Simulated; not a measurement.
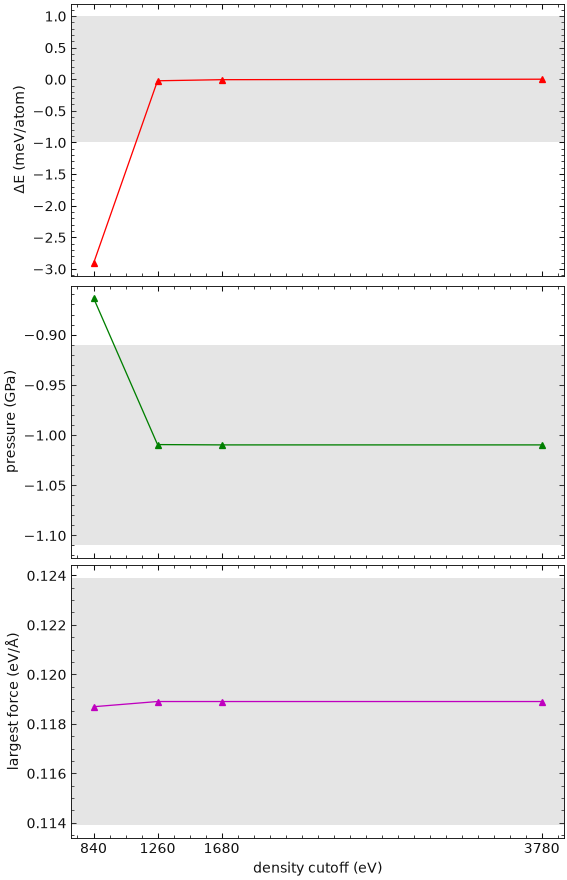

Scan of the density cutoff.
System: In$_{2}$Se$_{3}$ (P-1, 5 atoms in the cell).
Method: DFT PBEsol, scalar-relativistic, plane waves, PAW; cutoff 420 eV, 10×10×4 k-mesh, Gaussian smearing of 0.01 eV.
ΔE is the free energy less its value at the largest setting, 3780 eV.
Dashed lines or grey bands mark the tolerance: 1 meV/atom, 0.1 GPa and 0.005 eV/Å.
The atoms sit off their equilibrium sites.

Q: From which setting is the free energy converged to 1 meV/atom?

A: The free energy is within 1 meV/atom of the largest setting's value from 1260 eV on. It is off by −2.9 meV/atom at 840 eV.

Q: And the pressure, to 0.1 GPa?

A: The pressure is within 0.1 GPa of the largest setting's value from 1260 eV on. It is −0.86 GPa at 840 eV and −1.01 GPa at 3780 eV.

Q: And the largest force, to 0.005 eV/Å?

A: The largest force is within 0.005 eV/Å of the largest setting's value at every setting shown, 840 eV included. The largest deviation is 0.0002 eV/Å.

Timing: 4 timed runs behind this (PBEsol single point; inputs of 5 atoms) needed 34 to 53 s of wall time each, on one thread of Intel Xeon 6975P-C (Granite Rapids). The hosts were shared with other jobs. The program was a development build.
